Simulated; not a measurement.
Phonon calculation of ScF3

ScF3 (4 atoms in the cell), computed with DFT, r2SCAN, PAW with the program's default frozen-core files, scalar-relativistic; harmonic phonons by finite displacements, no spin polarisation.

The structure derives from an entry of the Crystallography Open Database. It belongs to a series of runs on one base structure; here: zone-centre phonons by PAW under 10 GPa.

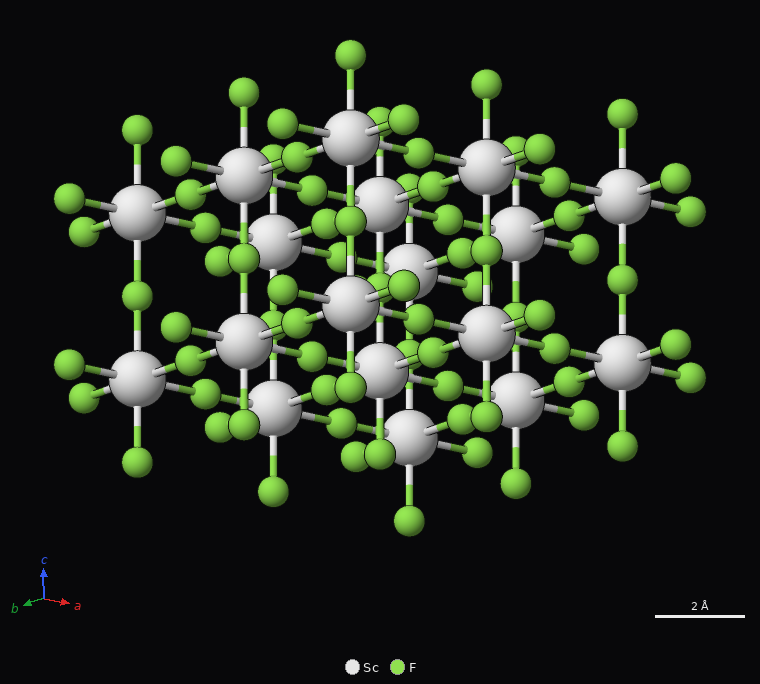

The structure (ball-and-stick view of the cell of the calculation, repeated 2 × 2 × 1, seen at an oblique angle; bonded neighbours outside the cell are drawn too). An atom can appear more than once, as a periodic image. Near neighbours in the periodic cell (some may lie outside the picture): Sc has 6 F at 1.96 Å; F has 2 Sc at 1.96 Å.

Input
```yaml
crystal:
  lattice:
    - [2.77052531757, 1.59956353789, 2.26196297317]
    - [-2.77052531757, 1.59956353789, 2.26196297317]
    - [0.0, -3.19912707579, 2.26196297317]
  atoms:
    - { symbol: Sc, position: [0.0, 0.0, 0.0] }
    - { symbol: F, position: [0.5, -1.6510291e-05, 1.000016510291] }
    - { symbol: F, position: [1.000016510291, 0.5, -1.6510291e-05] }
    - { symbol: F, position: [-1.6510291e-05, 1.000016510291, 0.5] }
kpoints:
  mp_grid: { grid: [6, 6, 6] }
scf:
  occupations: { method: fixed }
hamiltonian:
  xc: r2scan
  pseudopotentials: { kind: paw }
phonons:
  supercell: [1, 1, 1]
```

Launched with:
```bash
dft run input.yaml --threads 1 --pin off --max-ram 3072MiB --backend cpu --events-out ev --progress --plain --runs-dir out
```

Log
```
Engine: dft, x86_64-unknown-linux-gnu
Pseudopotentials: kind: paw
Pseudopotential: Sc, paw, valence charge 11, recommended cutoff 500 eV (meta_gga), Sc.paw
Pseudopotential: F, paw, valence charge 7, recommended cutoff 500 eV (meta_gga), F.paw
Functional definition: r2SCAN
  parameter k0 = 0.174
  parameter k1 = 0.065
  parameter a1 = 4.9479
  exchange = r2scan_x(k0 = k0, k1 = k1, a1 = a1)
  correlation = r2scan_c
Crystal: 4 atoms, lattice volume = 60.145 Å³
Basis set: ecut = 500 eV, 1551 PW (Γ), exchange–correlation on 240×240×240 points (512 copies of the dense FFT grid, shifted against one another)
Bands: 20, of which v1, the nominal top of the filled ones, is band 16 counted from 1 (15 counted from 0)
Symmetry: 6 space group operations
k-points: 32 of 216 (time reversal used)
Non-local potential: Sc, projectors of the file, l = 0: 3, l = 1: 2, l = 2: 3, l = 3: 1
Non-local potential: F, projectors of the file, l = 0: 2, l = 1: 2, l = 2: 1
PAW form: soft (Blöchl's): semilocal exchange-correlation on the pseudo side does not see the compensation charge
PAW frozen core: Sc, regenerated for the run's functional (the file was generated under x = pbe(κ = 0.804, μ = 0.2195149727645171), c = pbe(β = 0.06672455060314922))
PAW frozen core: F, regenerated for the run's functional (the file was generated under x = pbe(κ = 0.804, μ = 0.2195149727645171), c = pbe(β = 0.06672455060314922))
PAW one-centre angular grid: Sc, 590 points (default); XC on 160 Gauss nodes
PAW one-centre angular grid: F, 302 points (default); XC on 160 Gauss nodes
Initial density: superposition of atomic densities (neutral atoms: chi_scale 0, normalization atom), corrected by the library's trained network
Initial wavefunctions: pseudopotential atomic-orbital guess
Functional: x = r2scan, c = r2scan; τ floored in thin density (d = 2e-4 eV/Å³)
SCF iter   1: F=—  HF=-4577.997095 eV  |F-HF|=—  |Δ(HF+E_count)|=         —  Δρ=1.28e-2  dr2=9.33e-2  dr2_τ=1.37e-1  ethr=1.77e-3  ⟨swp⟩=4.0  Hψ=2641  notcnv=0  defer=34
preconditioner: auto → Resta (q_TF=auto, 2.456 Å⁻¹)  ε∞=2.9  [insulator: Δε(μ)=7.935 eV  Ē_g=19.249 eV  n_scr=18 (ndim 8)  ℏωp=26.2 eV  f_vac=0.276  ε∞_Penn≈2.9]
SCF iter   2: F=—  HF=-4578.047719 eV  |F-HF|=—  |Δ(HF+E_count)|=   5.06e-2  Δρ=5.03e-3  dr2=5.10e-3  dr2_τ=2.21e-3  ethr=2.91e-4  ⟨swp⟩=2.0  Hψ=1353  notcnv=0  defer=31
SCF iter   3: F=—  HF=-4578.047351 eV  |F-HF|=—  |Δ(HF+E_count)|=   3.68e-4  Δρ=2.03e-3  dr2=1.19e-3  dr2_τ=2.14e-4  ethr=1.59e-5  ⟨swp⟩=2.7  Hψ=1210  notcnv=0  defer=55
SCF iter   4: F=—  HF=-4578.047257 eV  |F-HF|=—  |Δ(HF+E_count)|=   9.38e-5  Δρ=3.17e-4  dr2=2.42e-5  dr2_τ=8.39e-6  ethr=3.73e-6  ⟨swp⟩=2.1  Hψ=1026  notcnv=0  defer=55
SCF iter   5: F=—  HF=-4578.047276 eV  |F-HF|=—  |Δ(HF+E_count)|=   1.87e-5  Δρ=4.00e-5  dr2=8.41e-7  dr2_τ=1.37e-7  ethr=7.55e-8  ⟨swp⟩=2.0  Hψ=1165  notcnv=0  defer=52
SCF iter   6: F=—  HF=-4578.047277 eV  |F-HF|=—  |Δ(HF+E_count)|=   1.27e-6  Δρ=8.80e-6  dr2=4.32e-8  dr2_τ=5.02e-9  ethr=2.63e-9  ⟨swp⟩=2.0  Hψ=1035  notcnv=0  defer=2
SCF iter   7: F=—  HF=-4578.047277 eV  |F-HF|=—  |Δ(HF+E_count)|=   1.80e-7  Δρ=1.77e-6  dr2=2.79e-9  dr2_τ=1.31e-10  ethr=1.35e-10  ⟨swp⟩=2.8  Hψ=1265  notcnv=0  defer=3
SCF iter   8: F=—  HF=-4578.047278 eV  |F-HF|=—  |Δ(HF+E_count)|=   1.29e-8  Δρ=4.11e-7  dr2=6.99e-11  dr2_τ=8.26e-12  ethr=8.73e-12  ⟨swp⟩=2.1  Hψ=945  notcnv=0  defer=3
SCF iter   9: F=-4578.047278 eV  HF=-4578.047278 eV  |F-HF|=0.00e0  |Δ(HF+E_count)|=  7.64e-11  Δρ=4.00e-8  dr2=6.06e-13  dr2_τ=1.40e-13  ethr=1.00e-12  ⟨swp⟩=5.7  Hψ=2606  notcnv=0
SCF 1 converged in 9 iterations: F = -4578.047278 eV  dr2 = 6.06e-13
  greatest PAW one-centre occupation: 1.000 electrons in one spin orbital (limit 2), on the Sc atom at site 0 (counted from 0), in its partial waves of l = 1
Initial density: handed on by an earlier stage of this run
Initial wavefunctions: those handed on with the density
iter 1 solved again at ethr=1.00e-12 eV; its pass at ethr=3.10e-3 eV (dr2=6.83e-13 eV) is discarded
SCF iter   1: F=—  HF=-4578.047278 eV  |F-HF|=—  |Δ(HF+E_count)|=         —  Δρ=4.02e-8  dr2=6.10e-13  dr2_τ=1.41e-13  ethr=1.00e-12  ⟨swp⟩=1.4  Hψ=2663  notcnv=0
preconditioner: auto → Resta (q_TF=auto, 2.456 Å⁻¹)  ε∞=2.9  [insulator: Δε(μ)=7.451 eV  Ē_g=18.903 eV  n_scr=18 (ndim 8)  ℏωp=26.2 eV  f_vac=0.281  ε∞_Penn≈2.9]
SCF iter   2: F=-4578.047278 eV  HF=-4578.047278 eV  |F-HF|=0.00e0  |Δ(HF+E_count)|=    0.00e0  Δρ=1.77e-8  dr2=1.10e-13  dr2_τ=2.02e-14  ethr=1.00e-12  ⟨swp⟩=3.0  Hψ=1588  notcnv=0
SCF 2 converged in 2 iterations: F = -4578.047278 eV  dr2 = 1.10e-13
Symmetry: 1 space group operations
k-points: 112 of 216 (time reversal used)
iter 1 solved again at ethr=2.43e-8 eV; its pass at ethr=3.10e-3 eV (dr2=7.79e-6 eV) is discarded
SCF iter   1: F=—  HF=-4578.047231 eV  |F-HF|=—  |Δ(HF+E_count)|=         —  Δρ=1.51e-4  dr2=9.52e-6  dr2_τ=2.33e-6  ethr=2.43e-8  ⟨swp⟩=2.6  Hψ=11012  notcnv=0  defer=196
preconditioner: auto → Resta (q_TF=auto, 2.456 Å⁻¹)  ε∞=2.9  [insulator: Δε(μ)=7.451 eV  Ē_g=18.903 eV  n_scr=18 (ndim 8)  ℏωp=26.2 eV  f_vac=0.283  ε∞_Penn≈2.9]
SCF iter   2: F=—  HF=-4578.047234 eV  |F-HF|=—  |Δ(HF+E_count)|=   3.87e-6  Δρ=7.29e-5  dr2=2.25e-6  dr2_τ=1.57e-7  ethr=2.43e-8  ⟨swp⟩=2.0  Hψ=3210  notcnv=0  defer=102
SCF iter   3: F=—  HF=-4578.047234 eV  |F-HF|=—  |Δ(HF+E_count)|=   8.57e-7  Δρ=1.36e-5  dr2=4.01e-8  dr2_τ=4.54e-9  ethr=7.02e-9  ⟨swp⟩=2.0  Hψ=3376  notcnv=0  defer=16
SCF iter   4: F=—  HF=-4578.047234 eV  |F-HF|=—  |Δ(HF+E_count)|=   5.16e-8  Δρ=3.05e-6  dr2=3.84e-9  dr2_τ=3.56e-10  ethr=1.25e-10  ⟨swp⟩=2.4  Hψ=3469  notcnv=0  defer=16
SCF iter   5: F=—  HF=-4578.047234 eV  |F-HF|=—  |Δ(HF+E_count)|=   5.71e-9  Δρ=4.44e-7  dr2=1.33e-10  dr2_τ=7.65e-12  ethr=1.20e-11  ⟨swp⟩=2.0  Hψ=3490  notcnv=0  defer=16
SCF iter   6: F=—  HF=-4578.047234 eV  |F-HF|=—  |Δ(HF+E_count)|=  2.27e-10  Δρ=2.85e-7  dr2=3.05e-11  dr2_τ=2.67e-12  ethr=1.00e-12  ⟨swp⟩=2.1  Hψ=3129  notcnv=0  defer=16
SCF iter   7: F=-4578.047234 eV  HF=-4578.047234 eV  |F-HF|=1.82e-12  |Δ(HF+E_count)|=  1.82e-12  Δρ=1.03e-7  dr2=4.40e-12  dr2_τ=3.99e-13  ethr=1.00e-12  ⟨swp⟩=4.6  Hψ=9702  notcnv=0
SCF 3 converged in 7 iterations: F = -4578.047234 eV  dr2 = 4.40e-12
iter 1 solved again at ethr=1.00e-8 eV; its pass at ethr=3.10e-3 eV (dr2=3.20e-6 eV) is discarded
SCF iter   1: F=—  HF=-4578.047253 eV  |F-HF|=—  |Δ(HF+E_count)|=         —  Δρ=9.14e-5  dr2=2.94e-6  dr2_τ=7.30e-7  ethr=1.00e-8  ⟨swp⟩=3.0  Hψ=11183  notcnv=0  defer=156
preconditioner: auto → Resta (q_TF=auto, 2.456 Å⁻¹)  ε∞=2.9  [insulator: Δε(μ)=7.451 eV  Ē_g=18.903 eV  n_scr=18 (ndim 8)  ℏωp=26.2 eV  f_vac=0.282  ε∞_Penn≈2.9]
SCF iter   2: F=—  HF=-4578.047256 eV  |F-HF|=—  |Δ(HF+E_count)|=   2.33e-6  Δρ=4.32e-5  dr2=6.88e-7  dr2_τ=5.54e-8  ethr=9.19e-9  ⟨swp⟩=2.2  Hψ=3561  notcnv=0  defer=156
SCF iter   3: F=—  HF=-4578.047256 eV  |F-HF|=—  |Δ(HF+E_count)|=   4.56e-8  Δρ=7.53e-6  dr2=1.77e-8  dr2_τ=2.38e-9  ethr=2.15e-9  ⟨swp⟩=2.0  Hψ=3405  notcnv=0  defer=156
SCF iter   4: F=—  HF=-4578.047256 eV  |F-HF|=—  |Δ(HF+E_count)|=   2.01e-8  Δρ=2.07e-6  dr2=2.11e-9  dr2_τ=1.55e-10  ethr=5.52e-11  ⟨swp⟩=2.2  Hψ=3427  notcnv=0  defer=156
SCF iter   5: F=—  HF=-4578.047256 eV  |F-HF|=—  |Δ(HF+E_count)|=   2.29e-9  Δρ=3.47e-7  dr2=5.16e-11  dr2_τ=3.78e-12  ethr=6.60e-12  ⟨swp⟩=2.1  Hψ=3538  notcnv=0  defer=156
SCF iter   6: F=-4578.047256 eV  HF=-4578.047256 eV  |F-HF|=1.82e-12  |Δ(HF+E_count)|=  7.09e-11  Δρ=7.85e-8  dr2=2.52e-12  dr2_τ=1.69e-13  ethr=1.00e-12  ⟨swp⟩=5.5  Hψ=9211  notcnv=0
SCF 4 converged in 6 iterations: F = -4578.047256 eV  dr2 = 2.52e-12
iter 1 solved again at ethr=1.00e-8 eV; its pass at ethr=3.10e-3 eV (dr2=3.20e-6 eV) is discarded
SCF iter   1: F=—  HF=-4578.047253 eV  |F-HF|=—  |Δ(HF+E_count)|=         —  Δρ=9.14e-5  dr2=2.94e-6  dr2_τ=7.30e-7  ethr=1.00e-8  ⟨swp⟩=3.0  Hψ=11176  notcnv=0  defer=147
SCF iter   2: F=—  HF=-4578.047256 eV  |F-HF|=—  |Δ(HF+E_count)|=   2.33e-6  Δρ=4.32e-5  dr2=6.88e-7  dr2_τ=5.54e-8  ethr=9.19e-9  ⟨swp⟩=2.3  Hψ=3669  notcnv=0  defer=151
SCF iter   3: F=—  HF=-4578.047256 eV  |F-HF|=—  |Δ(HF+E_count)|=   4.55e-8  Δρ=7.54e-6  dr2=1.77e-8  dr2_τ=2.38e-9  ethr=2.15e-9  ⟨swp⟩=2.0  Hψ=3400  notcnv=0  defer=155
SCF iter   4: F=—  HF=-4578.047256 eV  |F-HF|=—  |Δ(HF+E_count)|=   2.00e-8  Δρ=2.06e-6  dr2=2.11e-9  dr2_τ=1.55e-10  ethr=5.53e-11  ⟨swp⟩=2.2  Hψ=3482  notcnv=0  defer=154
SCF iter   5: F=—  HF=-4578.047256 eV  |F-HF|=—  |Δ(HF+E_count)|=   2.29e-9  Δρ=3.48e-7  dr2=5.21e-11  dr2_τ=3.83e-12  ethr=6.58e-12  ⟨swp⟩=2.1  Hψ=3575  notcnv=0  defer=154
SCF iter   6: F=-4578.047256 eV  HF=-4578.047256 eV  |F-HF|=1.82e-12  |Δ(HF+E_count)|=  7.28e-11  Δρ=1.13e-7  dr2=4.75e-12  dr2_τ=3.79e-13  ethr=1.00e-12  ⟨swp⟩=5.7  Hψ=9236  notcnv=0
SCF 5 converged in 6 iterations: F = -4578.047256 eV  dr2 = 4.75e-12
iter 1 solved again at ethr=2.99e-12 eV; its pass at ethr=3.10e-3 eV (dr2=9.57e-10 eV) is discarded
SCF iter   1: F=—  HF=-4578.047256 eV  |F-HF|=—  |Δ(HF+E_count)|=         —  Δρ=2.34e-6  dr2=5.98e-10  dr2_τ=5.18e-8  ethr=2.99e-12  ⟨swp⟩=3.0  Hψ=11046  notcnv=0  defer=112
SCF iter   2: F=—  HF=-4578.047256 eV  |F-HF|=—  |Δ(HF+E_count)|=   1.54e-8  Δρ=1.34e-6  dr2=1.72e-10  dr2_τ=1.07e-10  ethr=1.87e-12  ⟨swp⟩=2.0  Hψ=4029  notcnv=0  defer=112
SCF iter   3: F=—  HF=-4578.047256 eV  |F-HF|=—  |Δ(HF+E_count)|=  1.03e-10  Δρ=5.79e-7  dr2=3.05e-11  dr2_τ=2.28e-11  ethr=1.00e-12  ⟨swp⟩=2.4  Hψ=3246  notcnv=0  defer=112
SCF iter   4: F=-4578.047256 eV  HF=-4578.047256 eV  |F-HF|=1.82e-12  |Δ(HF+E_count)|=  3.55e-11  Δρ=9.85e-8  dr2=4.22e-12  dr2_τ=6.15e-13  ethr=1.00e-12  ⟨swp⟩=4.0  Hψ=9465  notcnv=0
SCF 6 converged in 4 iterations: F = -4578.047256 eV  dr2 = 4.22e-12
SCF converged after 2 iterations
Free energy (F): -4578.047278 eV
Harris-Foulkes:  -4578.047278 eV  (|F-HF|=0.00e0)
Internal energy: -4578.047278 eV  (E = F + TS)
E sigma→0 (E₀):  -4578.047278 eV
Fermi energy:    -0.238740 eV
--- Per-component energies (eV) ---
  E_band       = -401.998530
  E_kinetic    = 891.946968
  E_local      = -3313.902807  (includes V_loc(G=0)·N_el)
  E_nonlocal   = 294.767713
  E_hartree    = 1256.081015
  E_xc         = -340.857506
  E_vxc        = -494.694919  (∫ρ·V_xc dr)
  E_paw        = -1572.279455  (= ΣΔE_a)
  E_vpaw       = -327.668436  (= ΣTr[D̂ρ^β])
  E_aug_tail   = 0.002897  (compensation charges beyond the density's cutoff)
  E_vtau       = 35.388032  (kinetic-family band-sum trace: ∫τ·v_τ [+ j·A + Jᵃ·Aᵃ] dr)
  E_ewald      = -1793.473436
  E_core_change = -0.332666  (= ΣΔE_core)
  E_smearing   = -0.000000  (= −TS)
  E_closure    = 0.000000  (closes the sum)
  Σ components = -4578.047278   (vs F -4578.047278, Δ=0.00e0)
--- Forces (eV/Å), atoms counted from 1 ---
  atom   1  Sc    -0.00000000     0.00000000     0.00000000
  atom   2  F     -0.00002452     0.00004247     0.00000000
  atom   3  F     -0.00002452    -0.00004247    -0.00000000
  atom   4  F      0.00004904     0.00000000     0.00000000
  max |Σ_I F_I| component: 1.36e-20 eV/Å
--- Band table (eV; the first three rows and the last of 32) ---
  k-point 0: bands = ["-47.2940", "-25.0385", "-25.0385", "-25.0385", "-21.5575", "-21.3060", "-21.3060", "-1.9382", "-1.9382", "-1.9381", "-0.8916", "-0.8914", "-0.8914", "-0.7628", "-0.7628", "-0.7626", "7.2125", "7.2125", "7.2125", "8.5595"]
  k-point 1: bands = ["-47.2921", "-25.2615", "-25.0369", "-25.0369", "-21.4940", "-21.3045", "-21.0114", "-2.2202", "-1.9064", "-1.9063", "-1.1037", "-0.9979", "-0.9978", "-0.9258", "-0.7904", "-0.7902", "7.2242", "7.4619", "7.4619", "8.9356"]
  k-point 2: bands = ["-47.2884", "-25.6263", "-25.0337", "-25.0337", "-21.4710", "-21.3015", "-20.3851", "-2.9819", "-1.8066", "-1.8065", "-1.4762", "-1.2810", "-1.2810", "-0.9936", "-0.7981", "-0.7979", "7.2478", "7.9616", "7.9616", "9.2377"]
  k-point 31: bands = ["-47.2718", "-25.7660", "-25.7660", "-25.7659", "-20.0743", "-20.0743", "-20.0743", "-3.3976", "-3.3976", "-3.3223", "-2.7084", "-2.7084", "-2.7082", "-0.2387", "-0.2387", "-0.2387", "9.0273", "9.0274", "9.0274", "12.2770"]
--- Phonons: 4 displaced members + reference (amplitude 0.0025 Å, Σ member SCF iterations 23) ---
  symmetry images taken by strict's conditions (phonons.symmetry_images: auto; settled by no image being taken that strict refuses)
  ASR residual: 1.061e-3 → 0.000e0 eV/Å²; symmetrization residual: 2.225e-4 eV/Å²
  largest component of a force at the reference: 4.9e-5 eV/Å
  ASR residual per site (eV/Å²): 1.06e-3 2.45e-4 2.45e-4 2.83e-4
  Γ frequencies (cm⁻¹): 0.00 0.00 0.00 87.52 87.52 87.59 159.16 159.19 159.19 593.17 593.19 593.19
  density of states and harmonic sums: on the 16×16×16 q-mesh, interpolated from the force constants of a 1×1×1 supercell (no non-analytic term)
  largest difference from the sums on the solved wave vectors: F 3.94e-1 eV, S 6.53e-4 and C_V 2.58e-4 eV/K
  zero-point energy: 0.183124 eV/cell   skipped modes (ω ≤ 0): 3   left out of the sums: 6.10e-5 of the cell's modes: C_V's classical limit lies that fraction below 3 k_B per atom; for a crystal, a wire or a layer, F and S can be off by more, and a phonons.interpolated_qmesh denser along its periods is the remedy for the sampling
```

Results in brief

```json
{"quantity": "outcome", "value": "converged"}
{"quantity": "space group (tolerance 0.01 Å)", "value": "Pm-3m (221)"}
{"quantity": "electrons treated", "value": "32"}
{"quantity": "free energy", "value": "−4578.0473 eV"}
{"quantity": "Fermi energy", "value": "−0.239 eV"}
{"quantity": "gap on the k-point mesh", "value": "7.45 eV"}
{"quantity": "largest force (length of the vector)", "value": "under 0.001 eV/Å"}
{"quantity": "hardware", "value": "1 thread of Intel Xeon (Sapphire Rapids), 64 GiB of memory available, shared host"}
{"quantity": "wall time", "value": "1.8 min"}
{"quantity": "peak memory", "value": "1.4 GiB"}
```
